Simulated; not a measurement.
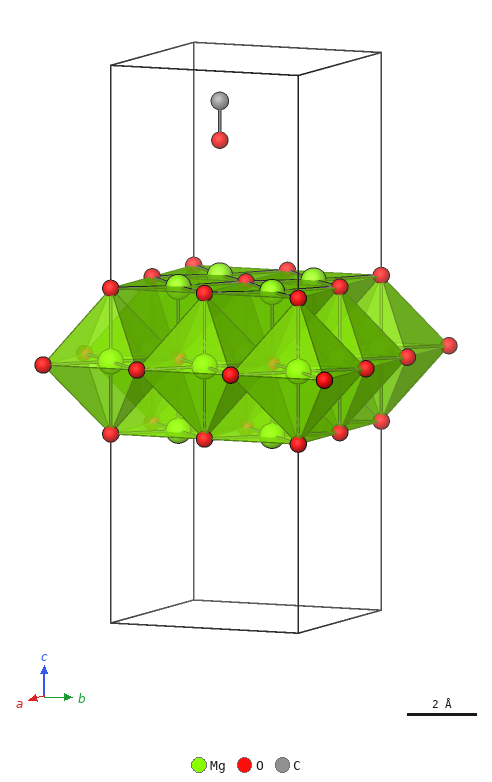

Fig. 1: The structure as given in the input (polyhedral view of the cell of the calculation, with the vacuum cut short, seen slightly off an axis; polyhedra are completed across the faces of the cell). An atom can appear more than once, as a periodic image.

# Run report: Mg12CO13, single-point calculation (part 1 of 2)

- system: Mg12CO13 (slab, 26 atoms in the cell)
- method: DFT, PBE, dispersion d3bj, plane waves, PAW, PAW set soft_1, no spin polarisation

The structure derives from an entry of the Crystallography Open Database. Some settings of this run were made unusual or wrong on purpose.

## Input
```yaml
crystal:
  lattice:
    - [5.9515779672, 0.0, 0.0]
    - [0.0, 5.9515779672, 0.0]
    - [0.0, 0.0, 23.3087017638]
  atoms:
    - { symbol: Mg, position: [0.25, 0.25, 0.1716097293] }
    - { symbol: Mg, position: [0.25, 0.75, 0.1716097293] }
    - { symbol: Mg, position: [0.75, 0.25, 0.1716097293] }
    - { symbol: Mg, position: [0.75, 0.75, 0.1716097293] }
    - { symbol: O, position: [0.0, 0.0, 0.1716097293] }
    - { symbol: O, position: [0.0, 0.5, 0.1716097293] }
    - { symbol: O, position: [0.5, 0.0, 0.1716097293] }
    - { symbol: O, position: [0.5, 0.5, 0.1716097293] }
    - { symbol: Mg, position: [0.0, 0.0, 0.2626118288] }
    - { symbol: Mg, position: [0.0, 0.5, 0.2626118288] }
    - { symbol: Mg, position: [0.5, 0.0, 0.2626118288] }
    - { symbol: Mg, position: [0.5, 0.5, 0.2626118288] }
    - { symbol: O, position: [0.25, 0.25, 0.2621885479] }
    - { symbol: O, position: [0.25, 0.75, 0.2621885479] }
    - { symbol: O, position: [0.75, 0.25, 0.2621885479] }
    - { symbol: O, position: [0.75, 0.75, 0.2621885479] }
    - { symbol: Mg, position: [0.25, 0.25, 0.3520830093] }
    - { symbol: Mg, position: [0.25, 0.75, 0.3520830093] }
    - { symbol: Mg, position: [0.75, 0.25, 0.3520830093] }
    - { symbol: Mg, position: [0.75, 0.75, 0.3520830093] }
    - { symbol: O, position: [0.0, 0.0, 0.3543183935] }
    - { symbol: O, position: [0.0, 0.5, 0.3543183935] }
    - { symbol: O, position: [0.5, 0.0, 0.3543183935] }
    - { symbol: O, position: [0.5, 0.5, 0.3543183935] }
    - { symbol: O, position: [0.25, 0.25, 0.5216378796] }
    - { symbol: C, position: [0.25, 0.25, 0.5709756768] }
basis:
  ecutwfc: 30
kpoints:
  mp_grid: { grid: [5, 5, 1] }
hamiltonian:
  xc: pbe
  pseudopotentials: { kind: paw, paw: { folder: soft_1 } }
  dispersion: d3bj
scf:
  occupations: { method: gaussian, width: 0.05 }
  max_iter: 50
output:
  forces: true
  eigenvalues: true
efield:
  axis: 3
  dipole_correction: true
  ramp_width: 0.04
```

Run on 4 threads of Intel Xeon @ 2.50GHz (Skylake/Cascade Lake), 32 GiB of memory available, shared host.

Launched with:
```bash
dft run input.yaml --threads 4 --pin off --max-ram 12288MiB --backend cpu --events-out ev --progress --plain --runs-dir out
```

## What the program printed
```
Warning: basis.ecutwfc = 30 eV is below the records' recommended 420 eV, and the density's cutoff is lower with it unless basis.ecutrho_ratio is high enough to keep the records' density cutoff: compare with a run at a higher cutoff
Engine: dft, x86_64-unknown-linux-gnu
Pseudopotentials: kind: paw
Pseudopotential: Mg, paw, valence charge 10, recommended cutoff 420 eV (normal), [file]
Pseudopotential: O, paw, valence charge 6, recommended cutoff 420 eV (normal), [file]
Pseudopotential: C, paw, valence charge 4, recommended cutoff 420 eV (normal), [file]
Functional definition: PBE
  parameter kappa = 0.804
  parameter beta = 0.06672455060314922
  exchange = pbe_x(kappa = kappa, mu = beta*pi^2/3)
  correlation = pbe_c(beta = beta)
Crystal: 26 atoms, lattice volume = 825.624 Å³
Basis set: ecut = 30 eV, 305 PW (Γ), exchange–correlation on 24×24×90 points (8 copies of the dense FFT grid, shifted against one another)
Bands: 127, of which v1, the nominal top of the filled ones, is band 101 counted from 1 (100 counted from 0)
Symmetry: 8 space group operations
Space group: P4mm (ITA 99), of the structure as read, at distance tolerance 9.4e-5 Å
k-points: 6 of 25
Non-local potential: Mg, projectors of the file, l = 0: 3, l = 1: 2, l = 2: 1
Non-local potential: O, projectors of the file, l = 0: 2, l = 1: 2, l = 2: 1
Non-local potential: C, projectors of the file, l = 0: 2, l = 1: 2, l = 2: 1
PAW form: soft (Blöchl's): semilocal exchange-correlation on the pseudo side does not see the compensation charge
PAW one-centre angular grid: Mg, 110 points (default); XC on 64 Gauss nodes
PAW one-centre angular grid: O, 110 points (default); XC on 64 Gauss nodes
PAW one-centre angular grid: C, 110 points (default); XC on 64 Gauss nodes
Initial wavefunctions: pseudopotential atomic-orbital guess
Functional: x = pbe(κ = 0.804, μ = 0.2195149727645171), c = pbe(β = 0.06672455060314922)
SCF iter   1: F=—  HF=-24585.484475 eV  |F-HF|=—  |Δ(HF+E_count)|=         —  Δρ=9.91e-1  dr2=1.96e4  ethr=3.10e-3  p=-1.693 e·Å  D=-3.71e-1 V/Å  ΔV_dip=8.65 eV  dr2_dipole=4.07e2  V_vac-E_F(+/−)=-1.27/-9.02 eV  ⟨swp⟩=1.0  Hψ=1848  notcnv=0
efield: sawtooth ramp at fractional position 0.8513 (placed from the atoms, in the widest stretch of the axis that holds none; the zero of the levels goes with the place), width 0.0400; the density the first Hamiltonian is built on has a dipole p = -1.693 e·Å; the dipole correction subtracts the counter field D = -3.71e-1 V/Å, which shifts the + side's vacuum level by +8.65 eV against the − side's; the planar-averaged density in the ramp window peaks in size at 5.3e-2 e/Å³
preconditioner: auto → LDOS  [insulator: Δε(μ)=0.054 eV  Ē_g=7.694 eV  σ=0.050 eV  W_gap=0.55  n_scr=124 (ndim 8)  ℏωp=15.9 eV  f_vac=0.494  D(μ)=9.83/eV (n_scr^D=38)  ε∞_Penn≈5.3  β→1.0]
SCF iter   2: F=—  HF=-18629.951054 eV  |F-HF|=—  |Δ(HF+E_count)|=    5.96e3  Δρ=1.92e-1  dr2=2.26e4  ethr=3.10e-3  p=-19.433 e·Å  D=-4.26e0 V/Å  ΔV_dip=99.27 eV  dr2_dipole=2.21e4  V_vac-E_F(+/−)=72.39/-19.42 eV  ⟨swp⟩=30.2  Hψ=9356  notcnv=0  defer=117
SCF iter   3: F=—  HF=-18275.997095 eV  |F-HF|=—  |Δ(HF+E_count)|=    3.54e2  Δρ=1.63e-1  dr2=1.74e4  ethr=3.10e-3  p=-22.515 e·Å  D=-4.93e0 V/Å  ΔV_dip=115.02 eV  dr2_dipole=1.80e4  V_vac-E_F(+/−)=95.54/-13.81 eV  ⟨swp⟩=26.7  Hψ=6979  notcnv=0  defer=137
SCF iter   4: F=—  HF=-17554.530300 eV  |F-HF|=—  |Δ(HF+E_count)|=    7.21e2  Δρ=1.40e-1  dr2=7.27e3  ethr=3.10e-3  p=-26.294 e·Å  D=-5.76e0 V/Å  ΔV_dip=134.32 eV  dr2_dipole=8.28e3  V_vac-E_F(+/−)=124.28/-0.67 eV  ⟨swp⟩=40.7  Hψ=11159  notcnv=5  defer=144
SCF iter   5: F=—  HF=-17175.505007 eV  |F-HF|=—  |Δ(HF+E_count)|=    3.79e2  Δρ=1.38e-1  dr2=6.07e3  ethr=3.10e-3  p=5.505 e·Å  D=1.21e0 V/Å  ΔV_dip=-28.12 eV  dr2_dipole=4.61e3  V_vac-E_F(+/−)=21.38/53.54 eV  ⟨swp⟩=44.7  Hψ=14359  notcnv=6  defer=139
SCF iter   6: F=—  HF=-16712.343331 eV  |F-HF|=—  |Δ(HF+E_count)|=    4.63e2  Δρ=6.31e-2  dr2=1.71e3  ethr=3.10e-3  p=15.266 e·Å  D=3.35e0 V/Å  ΔV_dip=-77.98 eV  dr2_dipole=1.55e3  V_vac-E_F(+/−)=25.99/105.46 eV  ⟨swp⟩=28.7  Hψ=6009  notcnv=0  defer=129
SCF iter   7: F=—  HF=-16543.184706 eV  |F-HF|=—  |Δ(HF+E_count)|=    1.69e2  Δρ=2.69e-2  dr2=3.55e2  ethr=3.10e-3  p=14.967 e·Å  D=3.28e0 V/Å  ΔV_dip=-76.46 eV  dr2_dipole=4.74e2  V_vac-E_F(+/−)=32.81/108.86 eV  ⟨swp⟩=12.2  Hψ=2611  notcnv=0  defer=140
SCF iter   8: F=—  HF=-16451.360243 eV  |F-HF|=—  |Δ(HF+E_count)|=    9.18e1  Δρ=1.77e-2  dr2=1.28e2  ethr=3.10e-3  p=9.334 e·Å  D=2.05e0 V/Å  ΔV_dip=-47.68 eV  dr2_dipole=1.73e2  V_vac-E_F(+/−)=43.16/90.82 eV  ⟨swp⟩=19.8  Hψ=3405  notcnv=0  defer=137
SCF iter   9: F=—  HF=-16396.604904 eV  |F-HF|=—  |Δ(HF+E_count)|=    5.48e1  Δρ=3.21e-2  dr2=1.66e2  ethr=3.10e-3  p=-2.393 e·Å  D=-5.24e-1 V/Å  ΔV_dip=12.22 eV  dr2_dipole=1.19e2  V_vac-E_F(+/−)=50.36/38.08 eV  ⟨swp⟩=21.8  Hψ=3892  notcnv=0  defer=116
SCF iter  10: F=—  HF=-16375.562691 eV  |F-HF|=—  |Δ(HF+E_count)|=    2.10e1  Δρ=1.29e-2  dr2=1.61e1  ethr=3.10e-3  p=-3.039 e·Å  D=-6.66e-1 V/Å  ΔV_dip=15.52 eV  dr2_dipole=1.69e1  V_vac-E_F(+/−)=49.18/33.88 eV  ⟨swp⟩=13.2  Hψ=1871  notcnv=0  defer=120
SCF iter  11: F=—  HF=-16373.901475 eV  |F-HF|=—  |Δ(HF+E_count)|=    1.66e0  Δρ=6.53e-3  dr2=4.24e0  ethr=3.10e-3  p=-2.946 e·Å  D=-6.46e-1 V/Å  ΔV_dip=15.05 eV  dr2_dipole=5.95e0  V_vac-E_F(+/−)=48.45/33.67 eV  ⟨swp⟩=4.5  Hψ=1119  notcnv=0  defer=114
SCF iter  12: F=—  HF=-16371.876643 eV  |F-HF|=—  |Δ(HF+E_count)|=    2.02e0  Δρ=1.95e-3  dr2=3.57e-1  ethr=2.10e-3  p=-1.575 e·Å  D=-3.45e-1 V/Å  ΔV_dip=8.05 eV  dr2_dipole=4.13e-1  V_vac-E_F(+/−)=47.17/39.36 eV  ⟨swp⟩=3.8  Hψ=953  notcnv=0  defer=114
SCF iter  13: F=—  HF=-16371.703006 eV  |F-HF|=—  |Δ(HF+E_count)|=   1.74e-1  Δρ=5.55e-4  dr2=3.75e-2  ethr=1.77e-4  p=-1.033 e·Å  D=-2.26e-1 V/Å  ΔV_dip=5.28 eV  dr2_dipole=1.84e-2  V_vac-E_F(+/−)=46.64/41.61 eV  ⟨swp⟩=7.2  Hψ=1722  notcnv=0  defer=113
SCF iter  14: F=—  HF=-16371.697820 eV  |F-HF|=—  |Δ(HF+E_count)|=   5.19e-3  Δρ=1.74e-4  dr2=6.24e-3  ethr=1.86e-5  p=-1.014 e·Å  D=-2.22e-1 V/Å  ΔV_dip=5.18 eV  dr2_dipole=4.33e-3  V_vac-E_F(+/−)=46.55/41.61 eV  ⟨swp⟩=2.2  Hψ=700  notcnv=0  defer=112
SCF iter  15: F=—  HF=-16371.697230 eV  |F-HF|=—  |Δ(HF+E_count)|=   5.90e-4  Δρ=8.40e-5  dr2=6.67e-4  ethr=3.09e-6  p=-1.019 e·Å  D=-2.23e-1 V/Å  ΔV_dip=5.21 eV  dr2_dipole=4.23e-7  V_vac-E_F(+/−)=46.54/41.57 eV  ⟨swp⟩=2.3  Hψ=781  notcnv=0  defer=112
SCF iter  16: F=—  HF=-16371.697094 eV  |F-HF|=—  |Δ(HF+E_count)|=   1.36e-4  Δρ=4.50e-5  dr2=1.66e-4  ethr=3.30e-7  p=-1.018 e·Å  D=-2.23e-1 V/Å  ΔV_dip=5.20 eV  dr2_dipole=5.36e-5  V_vac-E_F(+/−)=46.54/41.58 eV  ⟨swp⟩=2.5  Hψ=739  notcnv=0  defer=112
SCF iter  17: F=—  HF=-16371.697022 eV  |F-HF|=—  |Δ(HF+E_count)|=   7.15e-5  Δρ=1.13e-5  dr2=1.61e-5  ethr=8.22e-8  p=-1.023 e·Å  D=-2.24e-1 V/Å  ΔV_dip=5.22 eV  dr2_dipole=1.24e-5  V_vac-E_F(+/−)=46.55/41.56 eV  ⟨swp⟩=3.2  Hψ=825  notcnv=0  defer=112
SCF iter  18: F=—  HF=-16371.120743 eV  |F-HF|=—  |Δ(HF+E_count)|=   5.76e-1  Δρ=3.06e-5  dr2=1.90e-5  ethr=7.96e-9  p=-1.024 e·Å  D=-2.24e-1 V/Å  ΔV_dip=5.23 eV  dr2_dipole=2.21e-6  V_vac-E_F(+/−)=46.56/41.57 eV  ⟨swp⟩=5.5  Hψ=1642  notcnv=0  defer=112
SCF iter  19: F=—  HF=-16371.120743 eV  |F-HF|=—  |Δ(HF+E_count)|=   3.44e-7  Δρ=2.79e-5  dr2=1.65e-5  ethr=7.96e-9  p=-1.024 e·Å  D=-2.24e-1 V/Å  ΔV_dip=5.23 eV  dr2_dipole=1.80e-6  V_vac-E_F(+/−)=46.56/41.57 eV  ⟨swp⟩=1.0  Hψ=649  notcnv=0  defer=112
SCF iter  20: F=—  HF=-16371.120741 eV  |F-HF|=—  |Δ(HF+E_count)|=   1.54e-6  Δρ=1.66e-5  dr2=6.41e-6  ethr=7.96e-9  p=-1.024 e·Å  D=-2.24e-1 V/Å  ΔV_dip=5.23 eV  dr2_dipole=7.97e-7  V_vac-E_F(+/−)=46.56/41.56 eV  ⟨swp⟩=1.2  Hψ=650  notcnv=0  defer=112
SCF iter  21: F=—  HF=-16371.120740 eV  |F-HF|=—  |Δ(HF+E_count)|=   8.31e-7  Δρ=6.03e-6  dr2=6.35e-7  ethr=3.17e-9  p=-1.024 e·Å  D=-2.24e-1 V/Å  ΔV_dip=5.23 eV  dr2_dipole=4.64e-9  V_vac-E_F(+/−)=46.55/41.56 eV  ⟨swp⟩=2.3  Hψ=714  notcnv=0  defer=112
SCF iter  22: F=-16371.120740 eV  HF=-16371.120740 eV  |F-HF|=5.72e-8  |Δ(HF+E_count)|=   1.15e-7  Δρ=1.83e-6  dr2=8.25e-8  ethr=4.95e-11  p=-1.024 e·Å  D=-2.24e-1 V/Å  ΔV_dip=5.23 eV  dr2_dipole=1.23e-8  V_vac-E_F(+/−)=46.55/41.56 eV  ⟨swp⟩=24.5  Hψ=6312  notcnv=0
the search or the solves at the SCF's close seem to have found levels that the self-consistency loop had missed (the run counts 1). By its estimate they hold under 1e-12 electrons; where the run keeps them, the occupations were computed again with them
WARN: efield: at this solve's end the planar-averaged density reaches 9.95e-3 e/Å³ inside the ramp window [0.8084, 0.9342] (bound 1e-5 e/Å³); the window's nearer edge stands 5.53 Å from this solve's nearest atom along the axis. Its work functions, free energy, forces, stress, dipole, levels and responses can be off, and this figure does not tell by how much. The cell may have no vacuum along `efield.axis`. A short vacuum, a low `basis.ecutwfc` or `basis.ecutrho_ratio` and negative occupations (`scf.occupations.method`) can put density there. See the manual's quickstart, § The vacuum guard
SCF 1 converged in 22 iterations: F = -16371.120740 eV  dr2 = 8.25e-8
  greatest PAW one-centre occupation: 1.019 electrons in one spin orbital (limit 2), on the Mg atom at site 10 (counted from 0), in its partial waves of l = 0
```

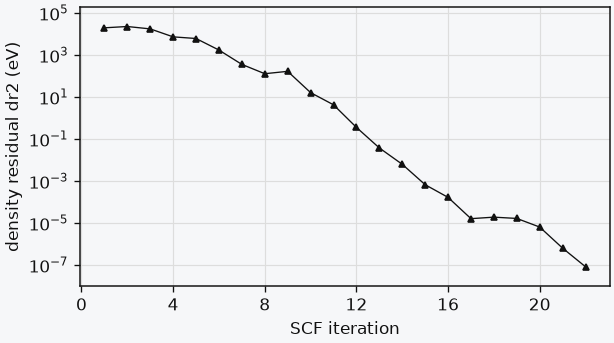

Fig. 2: Convergence of the self-consistent field: density residual dr2 against the SCF iteration. The residual falls almost steadily, with no more than small rises.

```
SCF converged after 22 iterations
Free energy (F): -16371.120740 eV
Harris-Foulkes:  -16371.120740 eV  (|F-HF|=5.72e-8)
Internal energy: -16371.116170 eV  (E = F + TS)
E sigma→0 (E₀):  -16371.118455 eV
Entropy (-TS):   -0.004570 eV (-0.176 meV/atom)
Fermi energy:    13.413285 eV
Dipole field:    D = -0.224313 V/Å  (p = -1.023472 e·Å, saw-weighted, corrected)
Work function:   Φ+ = 46.5523 eV (in doubt: plateau slope 2.2e0 eV/Å)   Φ− = 41.5626 eV (in doubt: plateau slope 2.2e0 eV/Å)
Levels:          The Fermi level and band energies are counted from a zero that moves with the ramp; work functions are not
Vacuum region:   at the solve's end the planar-averaged density reaches 9.95e-3 e/Å³ inside the ramp window [0.8084, 0.9342] (bound 1e-5 e/Å³)
```
